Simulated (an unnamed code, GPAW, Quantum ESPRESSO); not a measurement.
# Angle-resolved view of bilayer GaSe, part 7 of 7

Wanted: the bands by layer, the work function or ionisation potential, and valence spectra of bilayer GaSe.

From the literature, measured:
- Band energy, valence band maximum against Fermi level, 3 tetralayers: -1.3 eV (ARPES, 60 eV photons; MBE grown on bilayer graphene; 300 K; relative to Fermi level, so depends on doping and band alignment with the graphene substrate). “Tunable Quasiparticle Band Gap in Few Layer GaSe/graphene Van der Waals Heterostructures”, 2017, arxiv:1707.01288.

unnamed code, Quantum ESPRESSO 7.5 and GPAW 26.7.0; DFT, PBE, plane-wave PAW, default files, scalar-relativistic (the session's first sound run).

So far. Step 4 (Layer-resolved bands, DOS and potential): The largest force component on a free atom is 0.083 eV/Å. The relaxation held a dispersion term that this run leaves out, so the two needn't agree; the term doesn't enter the levels. Step 6 (With spin–orbit coupling): The path shows an indirect gap of 1.67 eV (valence top between K and Γ, conduction bottom at Γ). The least direct gap is 1.70 eV.

## (11) The same cell in GPAW

This step: DFT, PBE, PAW datasets of GPAW, plane waves, scalar-relativistic (GPAW 26.7.0).

GPAW, with its own PAW datasets and plane waves, is a further check on the main run's cell.

run.py reads:

```python
import json
import numpy as np
from ase import Atoms
from ase.parallel import paropen
from gpaw import GPAW, PW, FermiDirac, Mixer, MixerDif, setup_paths

atoms = Atoms(['Se', 'Ga', 'Ga', 'Se', 'Se', 'Ga', 'Ga', 'Se'],
              cell=[[3.742, 0.0, 0.0], [-1.871, 3.240667, 0.0], [0.0, 0.0, 27.7352]],
              scaled_positions=[[0.333333, 0.666667, 0.731312], [0.666667, 0.333333, 0.688227], [0.666667, 0.333333, 0.60016], [0.333333, 0.666667, 0.557195], [0.666667, 0.333333, 0.442805], [0.333333, 0.666667, 0.39984], [0.333333, 0.666667, 0.311773], [0.666667, 0.333333, 0.268688]],
              pbc=(True, True, True))
params = dict(mode=PW(420),
              xc='PBE',
              kpts={'size': (12, 12, 1), 'gamma': True},
              occupations=FermiDirac(0.02),
              nbands=-12,
              maxiter=200,
              txt='gs.txt',
              mixer=Mixer(0.05, 8, 80))
atoms.calc = calc = GPAW(**params)
atoms.get_potential_energy()
ef = calc.get_fermi_level()
nk, ns = len(calc.get_ibz_k_points()), calc.get_number_of_spins()
out = dict(free=atoms.get_potential_energy(force_consistent=True), ef=ef, nel=calc.get_number_of_electrons(), cell=atoms.cell[:], frac=atoms.get_scaled_positions(wrap=False),
           eig=[[calc.get_eigenvalues(k, s) for k in range(nk)] for s in range(ns)], forces=atoms.get_forces(apply_constraint=False))
out['v'] = calc.get_electrostatic_potential().mean(axis=(0, 1))
out['site_potential'] = calc.get_atomic_electrostatic_potentials()
dos = calc.dos(shift_fermi_level=False)
e = ef + np.arange(-30, 12, 0.05)
out['e'], out['dos'] = e - ef, dos.raw_dos(e, width=0.12)
kpts = [[0.333333, 0.333333, 0.0], [0.316667, 0.316667, 0.0], [0.3, 0.3, 0.0], [0.283333, 0.283333, 0.0], ..., [0.35, 0.3, 0.0]]  # list cut here
bands = calc.fixed_density(kpts=kpts, symmetry='off', txt='bands.txt', convergence={'bands': -3})
out['band_e'] = [[bands.get_eigenvalues(k, s) for k in range(len(kpts))] for s in range(ns)]
bands.write('bands.gpw', mode='all')
with paropen('out.json', 'w') as f:
    json.dump(out, f, default=lambda a: a.tolist())
```

Launch:

```bash
$ OMP_NUM_THREADS=1 mpirun -n 8 gpaw python run.py > run.log
```

Numbers of over 12 decimals in the logs are rounded to 6 here.

Log:

```text
__  _  _
 | _ |_)|_||  |
 |__||  | ||/\| - 26.7.0

units:  Angstrom and eV
cores:  8
OpenMP: True

Versions:

Paths:

Git-hashes:

OMP_NUM_THREADS: 1

Environment variables:
  GPAW_CPUPY:          False
  GPAW_DEBUG:          False
  GPAW_MPI_BACKEND:    cgpaw
  GPAW_MPI_OPTIONS:    None
  GPAW_NO_C_EXTENSION: False
  GPAW_NO_GPU_MPI:     False
  GPAW_TRACE:          False
  GPAW_USE_GPUS:       False

Input parameters:
  mode=PW(ecut=420.0),
  kpts=MonkhorstPack(size=(12, 12, 1), gamma=True),
  maxiter=200,
  mixer=Pulay(name='pulay', nmaxold=8, beta=0.05, weight=80, sigma=0.015, g_ss=None),
  nbands=-12,
  occupations=Occupations(name='fermi-dirac', width=0.02, fixmagmom=False),
  xc=XC(name='PBE')

Diagonalizing LCAO Hamiltonian
Converting LCAO to pw mode

        Se

           Ga

           Ga
        Se

           Se
        Ga

        Ga

           Se

Atoms  # Å, Bohr magnetons
|   | symbol |         x |        y |         z |    initial magnetic moments |
|---|--------|-----------|----------|-----------|-----------------------------|
| 0 |     Se | -0.000002 | 2.160446 | 20.283085 | ( 0.0000,  0.0000,  0.0000) |
| 1 |     Ga |  1.871002 | 1.080221 | 19.088113 | ( 0.0000,  0.0000,  0.0000) |
| 2 |     Ga |  1.871002 | 1.080221 | 16.645558 | ( 0.0000,  0.0000,  0.0000) |
| 3 |     Se | -0.000002 | 2.160446 | 15.453915 | ( 0.0000,  0.0000,  0.0000) |
| 4 |     Se |  1.871002 | 1.080221 | 12.281285 | ( 0.0000,  0.0000,  0.0000) |
| 5 |     Ga | -0.000002 | 2.160446 | 11.089642 | ( 0.0000,  0.0000,  0.0000) |
| 6 |     Ga | -0.000002 | 2.160446 |  8.647087 | ( 0.0000,  0.0000,  0.0000) |
| 7 |     Se |  1.871002 | 1.080221 |  7.452115 | ( 0.0000,  0.0000,  0.0000) |

Unit cell  # Å
| periodic |         x |        y |         z |   lengths |     angles |
|----------|-----------|----------|-----------|-----------|------------|
|      yes |  3.742000 | 0.000000 |  0.000000 |  3.742000 |  90.000000 |
|      yes | -1.871000 | 3.240667 |  0.000000 |  3.742000 |  90.000000 |
|      yes |  0.000000 | 0.000000 | 27.735200 | 27.735200 | 120.000000 |

Number of symmetries: 2
Symmetry operations  # r_c * U_cc + t_c -> r_c
|   | kind |            matrix            |
|---|------|------------------------------|
| 0 |  E   |  1, 0, 0,  0, 1, 0,  0, 0, 1 |
| 1 |  i   | -1, 0, 0,  0,-1, 0,  0, 0,-1 |

BZ-sampling:
  Number of BZ points: 144
  Number of IBZ points: 74

  Monkhorst-Pack size: [12, 12, 1]
  Monkhorst-Pack shift: [0.041667, 0.041667, 0.0]

K-points  # in reciprocal-cell coordinates
|     |                                coordinates |     weight |
|-----|--------------------------------------------|------------|
|   0 | ( -0.00000000,  -0.00000000,   0.00000000) | 0.00694444 |
|   1 | ( -0.00000000,   0.08333333,   0.00000000) | 0.01388889 |
|   2 | ( -0.00000000,   0.16666667,   0.00000000) | 0.01388889 |
|   3 | ( -0.00000000,   0.25000000,   0.00000000) | 0.01388889 |
|   4 | ( -0.00000000,   0.33333333,   0.00000000) | 0.01388889 |
|   5 | ( -0.00000000,   0.41666667,   0.00000000) | 0.01388889 |
|   6 | ( -0.00000000,   0.50000000,   0.00000000) | 0.00694444 |
|   7 | (  0.08333333,  -0.41666667,   0.00000000) | 0.01388889 |
|   8 | (  0.08333333,  -0.33333333,   0.00000000) | 0.01388889 |
|   9 | (  0.08333333,  -0.25000000,   0.00000000) | 0.01388889 |
| ... |                                            |            |
|  73 | (  0.50000000,   0.50000000,   0.00000000) | 0.00694444 |

Plane wave coefficients: 6597
Cutoff: 420.0 eV

Spin-components: 1 (collinear spins)
Bands:           30
Projectors:      40
Spin-degeneracy: 2
Datatype:        complex128

  Storage: CPU
  Wave functions: 234_325_440 bytes (29_290_680 per core)
  Projectors: 210_892_896 bytes (26_361_612 per core)

Parallelization:
  kpt:    8
  domain: 1
  band:   1

Density:
  Valence electrons: 36.0
  Components: 1
  Grid points: [ 18  18 135]
  Charge: 0.0  # |e|

Potential:
  Grid points: [ 18  18 135]

species:
  Se:
    name:    Selenium
    Z:       34.0
    valence: 6
    core:    28
    charge:  0.0  # [|e|]
    file:    Se.PBE.gz
    compensation charges:
      type: gauss
      rc: 0.27  # [Å]
      lmax: 2
    cutoffs:
      filter: 1.77  # [Å]
      core: 2.67  # [Å]
    projectors
    | kind |    occ | energy [eV] | rcut [Å] |
    |------|--------|-------------|----------|
    |   4s |  2.000 |     -17.277 |    0.847 |
    |   4p |  4.000 |      -6.512 |    1.005 |
    |    s |        |       9.935 |    0.847 |
    |    p |        |      20.699 |    1.005 |
    |    d |        |       0.000 |    0.847 |

    Using partial waves for Se as LCAO basis

  Ga:
    name:    Gallium
    Z:       31.0
    valence: 3
    core:    28
    charge:  0.0  # [|e|]
    file:    Ga.PBE.gz
    compensation charges:
      type: gauss
      rc: 0.37  # [Å]
      lmax: 2
    cutoffs:
      filter: 2.06  # [Å]
      core: 4.17  # [Å]
    projectors
    | kind |    occ | energy [eV] | rcut [Å] |
    |------|--------|-------------|----------|
    |   4s |  2.000 |      -8.945 |    1.164 |
    |   4p |  1.000 |      -2.580 |    1.164 |
    |    s |        |      18.266 |    1.164 |
    |    p |        |      24.631 |    1.164 |
    |    d |        |       0.000 |    1.164 |

    Using partial waves for Ga as LCAO basis

Reference energy: -475952.814638  # eV

eigensolver:
  PPCG
  Converge bands: occupied
  niter=2

density mixing:
  Pulay-Mixer
  Linear mixing parameters: 0.05
  Old densities: 8
  Fourier metric: weight=80, sigma=0.015

occupation numbers:
  Fermi-Dirac:
    width: 0.0200  # eV

poisson solver:
  ecut: 3360.0  # eV

xc functional:
  name: PBE with 2 nearest neighbor stencil

convergence criteria:
- Maximum [total energy] change in last 3 cyles: 0.0005 eV / valence electron
- Maximum integral of absolute [dens]ity change: 0.0001 electrons / valence electron
- Maximum integral of absolute [eigenst]ate change: 4e-08 eV^2 / valence electron
maximum number of iterations: 200

SCF iterations
|iter     |      energy | eigst |  dens |
|---------|-------------|-------|-------|
|iter:   1|  -30.499342 | -0.50 |       |
|iter:   2|  -30.455401 | -2.21 | -0.98 |
|iter:   3|  -30.244040 | -2.27 | -1.01 |
|iter:   4|  -30.227269 | -2.82 | -1.28 |
|iter:   5|  -30.219926 | -2.98 | -1.50 |
|iter:   6|  -30.215493c| -3.88 | -1.76 |
|iter:   7|  -30.213857c| -3.87 | -2.03 |
|iter:   8|  -30.213743c| -4.76 | -2.53 |
|iter:   9|  -30.213653c| -5.12 | -2.78 |
|iter:  10|  -30.213641c| -5.66 | -3.14 |
|iter:  11|  -30.213640c| -6.60 | -3.44 |
|iter:  12|  -30.213639c| -7.39 | -3.80 |
|iter:  13|  -30.213641c| -7.52c| -3.88 |
|iter:  14|  -30.213641c| -8.10c| -4.55c|

Converged in 14 steps
Energy contributions relative to reference atoms: (reference = -475952.814638)

Energy contributions:
  Kinetic:          84.969691
  Coulomb:         -76.337033
  Zero:             -0.164958
  External:          0.000000
  Xc:              -38.681341
  Entropy:          -0.000000
  Spinorbit:         0.000000
  ----------------------------
  Free energy:     -30.213641
  Extrapolated:    -30.213641

dipole moment: (-0.000027, -0.000047, -0.000404)  # |e|*Ang

Fermi level: 0.836
Eigenvalues  # (at kpt = [-0.000, -0.000, 0.000])
| band index |      eig [eV] | occ [0-2] |
|------------|---------------|-----------|
|          0 |       -13.635 |     2.000 |
|        ... |               |           |
|         10 |        -0.711 |     2.000 |
|         11 |        -0.652 |     2.000 |
|         12 |        -0.652 |     2.000 |
|         13 |        -0.576 |     2.000 |
|         14 |        -0.576 |     2.000 |
|         15 |        -0.530 |     2.000 |
|         16 |        -0.530 |     2.000 |
|         17 |         0.088 |     2.000 |
|         18 |         1.841 |     0.000 |
|         19 |         2.387 |     0.000 |
|         20 |         2.938 |     0.000 |
|         21 |         2.991 |     0.000 |
|         22 |         4.687 |     0.000 |
|         23 |         4.687 |     0.000 |
|         24 |         4.735 |     0.000 |
|         25 |         4.735 |     0.000 |
|        ... |               |           |
|         29 |         6.070 |     0.000 |

Gap: 1.703 eV
Transition (v -> c):
  (s=0, k=11, n=17, [0.08, -0.08, 0.00]) -> (s=0, k=0, n=18, [-0.00, -0.00, 0.00])
Direct/indirect transitions are different
Direct gap: 1.753 eV
Transition at: (s=0, k=0, n=17, [-0.00, -0.00, 0.00])

Forces  # eV/Ang
|        x |        y |        z |
|----------|----------|----------|
|  0.00002 | -0.00001 |  0.19170 |  # Se   0
| -0.00002 |  0.00001 |  0.03086 |  # Ga   1
| -0.00002 |  0.00001 |  0.03851 |  # Ga   2
|  0.00002 | -0.00001 | -0.09171 |  # Se   3
| -0.00002 |  0.00001 |  0.09171 |  # Se   4
|  0.00002 | -0.00001 | -0.03851 |  # Ga   5
|  0.00002 | -0.00001 | -0.03086 |  # Ga   6
| -0.00002 |  0.00001 | -0.19170 |  # Se   7

```

This step gave:

| Item | Value |
| --- | --- |
| free energy | -30.21 eV |
| Fermi energy | 0.8361 eV |
| gap on the k-mesh | 1.703 eV |
| ionisation potential, upper face | 5.502 eV |
| upper vacuum level less the lowest empty level (Kohn–Sham affinity) | 3.799 eV |
| ionisation potential, lower face | 5.502 eV |

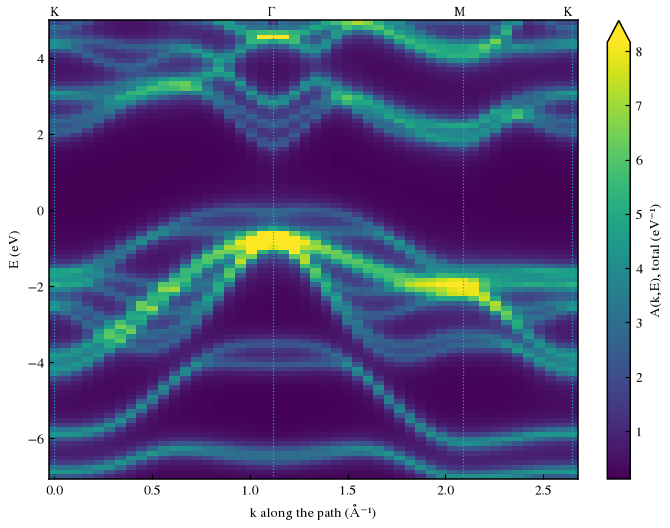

A(k,E), total over k along the path and E. Zero: valence-band maximum.

Peaks of A(k,E) at the labelled points: for each region the eleven nearest the zero at most, each over 6 % of that point's highest, and the highest may be left out; weight and spread sum the levels within three half widths or 0.3 eV, so near peaks share levels. Peaks of the spectral function, the first 40 of 86 rows:

| point | weight on | E (eV) | A (1/eV) | weight near the peak | rms spread of levels (eV) |
| --- | --- | --- | --- | --- | --- |
| K | total | -4.18 | 4.278 | 4 | 0.209 |
| K | total | -3.84 | 4.358 | 4 | 0.209 |
| K | total | -2.52 | 4.78 | 2 | 0 |
| K | total | -1.98 | 5.308 | 4 | 0.17 |
| K | total | -1.66 | 5.122 | 4 | 0.17 |
| K | total | 2.04 | 2.669 | 2 | 0.158 |
| K | total | 2.34 | 2.757 | 2 | 0.158 |
| K | total | 3.06 | 4.473 | 2 | 0 |
| K | total | 4.38 | 4.6 | 3 | 0.202 |
| K | total | 4.78 | 2.749 | 3 | 0.202 |
| K | top | -4.14 | 1.062 | 1.002 | 0.187 |
| K | top | -3.86 | 1.25 | 1.002 | 0.187 |
| K | top | -2.52 | 0.984 | 0.389 | 0 |
| K | top | -1.98 | 1.667 | 1.14 | 0.167 |
| K | top | -1.66 | 1.269 | 1.14 | 0.167 |
| K | top | 2.04 | 0.63 | 0.51 | 0.157 |
| K | top | 2.34 | 0.754 | 0.51 | 0.157 |
| K | top | 3.06 | 1.11 | 0.495 | 0 |
| K | top | 4.38 | 1.22 | 0.798 | 0.202 |
| K | top | 4.78 | 0.729 | 0.798 | 0.202 |
| K | middle | -4.24 | 1.666 | 1.034 | 0.158 |
| K | middle | -3.78 | 1.494 | 0.956 | 0.167 |
| K | middle | -2.52 | 1.65 | 0.717 | 0 |
| K | middle | -1.96 | 1.077 | 0.993 | 0.161 |
| K | middle | -1.64 | 1.571 | 0.993 | 0.161 |
| K | middle | 2.04 | 0.556 | 0.37 | 0.156 |
| K | middle | 2.34 | 0.472 | 0.37 | 0.156 |
| K | middle | 3.06 | 1.111 | 0.502 | 0 |
| K | middle | 4.38 | 0.895 | 0.651 | 0.211 |
| K | middle | 4.8 | 0.707 | 0.651 | 0.211 |
| Γ | total | -6.52 | 2.912 | 2 | 0.107 |
| Γ | total | -6.38 | 2.919 | 2 | 0.107 |
| Γ | total | -4.06 | 2.32 | 1 | 0 |
| Γ | total | -3.5 | 2.34 | 1 | 0 |
| Γ | total | -0.76 | 15.26 | 9 | 0.082 |
| Γ | total | -0.06 | 3.006 | 1 | 0 |
| Γ | total | 1.7 | 2.457 | 1 | 0 |
| Γ | total | 2.26 | 2.635 | 1 | 0 |
| Γ | total | 2.82 | 4.391 | 2 | 0.026 |
| Γ | total | 4.58 | 8.358 | 4 | 0.024 |

The planar mean, electrostatic potential oscillates, so the rows of the table below give means over windows of 1.75 Å about each position, cut where the curve ends. Its maxima inside the range that stand out by 2 % of the span (Å: eV): 8.1: -7.07, 9.9: 2.46, 11.6: -7.15, 13.9: 4.70, 16.1: -7.15, 17.9: 2.46, 19.6: -7.07. Its minima: 7.5: -15.6, 8.6: -9.27, 11.1: -9.28, 12.2: -15.6, 15.5: -15.6, 16.6: -9.28, 19.1: -9.27, 20.2: -15.6.

From the valence-band maximum. The planar mean, electrostatic potential by z; means over each step:

| z (Å) | planar mean, electrostatic potential (eV) |
| --- | --- |
| 0.88 | 5.50 |
| 2.62 | 5.50 |
| 4.38 | 5.49 |
| 6.12 | 3.36 |
| 7.88 | -10.1 |
| 9.62 | -0.642 |
| 11.38 | -8.46 |
| 13.12 | -1.39 |
| 14.88 | -4.21 |
| 16.62 | -6.36 |
| 18.38 | -1.99 |
| 20.12 | -9.04 |
| 21.88 | 4.49 |
| 23.62 | 5.50 |
| 25.38 | 5.50 |
| 27.12 | 5.50 |

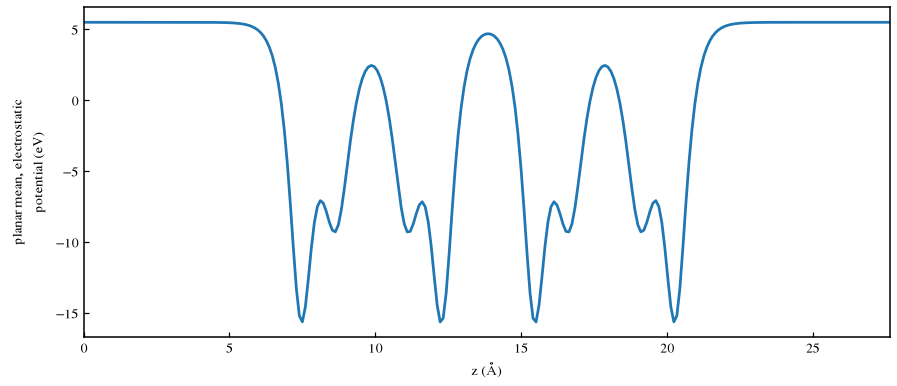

Planar mean, electrostatic potential, plotted against z.

The DOS has structure finer than the step of the table below, so its rows give means over 1 eV, whole bins alone (the curve runs from -15 to 4.6 eV). Peaks (eV: height): -12.4: 10.6, -6.3: 5.54, -3.6: 7.42, -2.0: 10.5, 2.5: 7.24, 3.0: 7.71, 4.4: 9.10.

The DOS by E, zero at the valence-band maximum; means over each step:

| E (eV) | DOS (states/eV/cell) |
| --- | --- |
| -14 | 0.408 |
| -13 | 4.78 |
| -12 | 2.82 |
| -11 | 0 |
| -10 | 0 |
| -9 | 0 |
| -8 | 0 |
| -7 | 2.39 |
| -6 | 3.52 |
| -5 | 1.11 |
| -4 | 3.25 |
| -3 | 4.81 |
| -2 | 7.97 |
| -1 | 4.28 |
| 0 | 0.687 |
| 1 | 3.0e-4 |
| 2 | 2.39 |
| 3 | 5.42 |
| 4 | 3.65 |

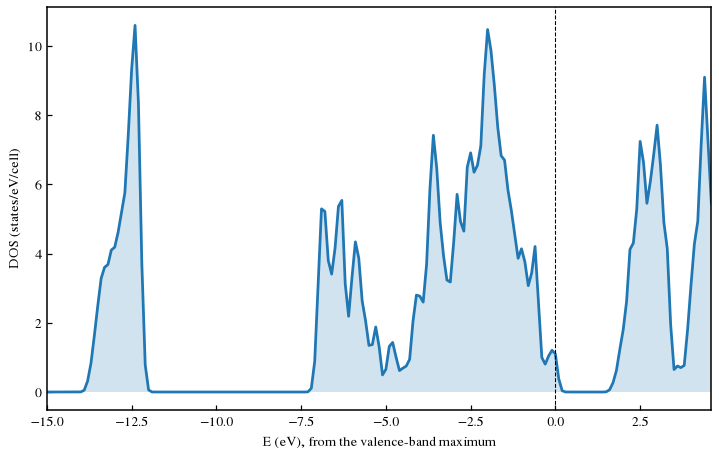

DOS, plotted against E.

Levels are drawn here with a half width of 0.15 eV, so heights of A(k,E) don't compare between steps with other widths.

## (12) Cross-check between programs

Same cell, functional and SCF mesh; potentials, basis and cutoffs are each program's own. Levels count from each run's own zero.

| quantity | unnamed code | QE | GPAW |
| --- | --- | --- | --- |
| ionisation potential, upper face (eV) | 5.49 | 5.49 | 5.50 |
| level at K (eV) | -1.98 | -1.98 | -1.98 |
| level at K (eV) | -1.64 | -1.64 | -1.64 |
| level at K (eV) | 2.03 | 2.03 | 2.02 |
| level at K (eV) | 2.35 | 2.35 | 2.34 |
| level at Γ (eV) | -0.77 | -0.77 | -0.79 |
| level at Γ (eV) | -0.69 | -0.69 | -0.67 |
| level at Γ (eV) | -0.64 | -0.65 | -0.67 |
| level at Γ (eV) | -0.05 | -0.05 | -0.05 |
| level at M (eV) | -1.85 | -1.86 | -1.88 |
| level at M (eV) | -1.80 | -1.80 | -1.80 |
| level at M (eV) | -1.53 | -1.53 | -1.53 |
| level at M (eV) | 1.74 | 1.73 | 1.76 |

## (13) Results

```json
{
  "ionisation potential": "5.49 eV",
  "electron affinity (Kohn–Sham)": "3.81 eV"
}
```

**Reading.** The valence top of bilayer GaSe lies 5.49 eV below the vacuum and the lowest empty level 3.81 eV without spin–orbit coupling (5.47 and 3.80 eV with it). The gap on the path is indirect, from a point between K and Γ to Γ; with spin–orbit coupling it is indirect, from a point between K and Γ to Γ, 1.67 eV. The scalar-relativistic gap is 0.47 eV wider than in the crystal as given, the usual direction, since the bands that disperse along the stacking narrow in few sheets; relaxation of the sheet may add to it. At 21.2 eV the valence spectrum has its highest listed peaks within 10.7 eV at 1.9 eV (Se 4p) and 3.5 eV (Se 4p). At 1486.7 eV the valence spectrum has its highest listed peaks within 13 eV at 1.9 eV (Se 4p), 3.5 eV (Se 4p) and 6.4 eV (mixed, Ga 4s leading), and the deeper Ga 3d line at 14.5 eV is higher still (without the spin–orbit splitting that a measurement shows). The shell named is the one with most of the intensity, cross sections included, not always the one with most states there. In the main run, from 1486.7 eV towards hard X-rays the Se 4s share grows by 39 points, as its cross section falls more slowly with photon energy than those of the shells it gains on. With PBEsol, the ionisation potential moves from 5.49 to 5.52 eV. With spin-orbit coupling on, the ionisation potential moves from 5.49 to 5.47 eV. The plane-wave programs agree on the ionisation potential, upper face to 0.01 eV. Over the 12 levels in this table, those of QE differ from the unnamed code's by 0.002 eV on average and 0.008 eV at most, matching each to the nearest level within 0.3 eV. Over the 12 levels in this table, those of GPAW differ from the unnamed code's by 0.011 eV on average and 0.028 eV at most, matching each to the nearest level within 0.3 eV. No difference from the measured values is worked out, since they weren't matched one to one with these outputs. The in-plane lattice is the parent's, not this functional's own, and band edges are sensitive to such strain. Semilocal functionals put filled localised shells such as Ga 3d too near the top of the filled states. The affinity uses the Kohn–Sham gap, which is too small, so the true affinity is lower and the true ionisation potential usually higher.

[Logs are printed without paths, hosts, clocks, repeated set-up lines and the standing remarks that a program may print on its own settings, such as how far it seeks lower states.]

[Hosts, paths, dates, database ids (printed as entryN), source tags and the programs' standing remarks are cut or masked in the printed files.]

[Maps of the electrostatic potential energy from the unnamed code leave out the sawtooth potential of an applied field or a dipole correction, so their vacuum need not be flat; work functions include it.]
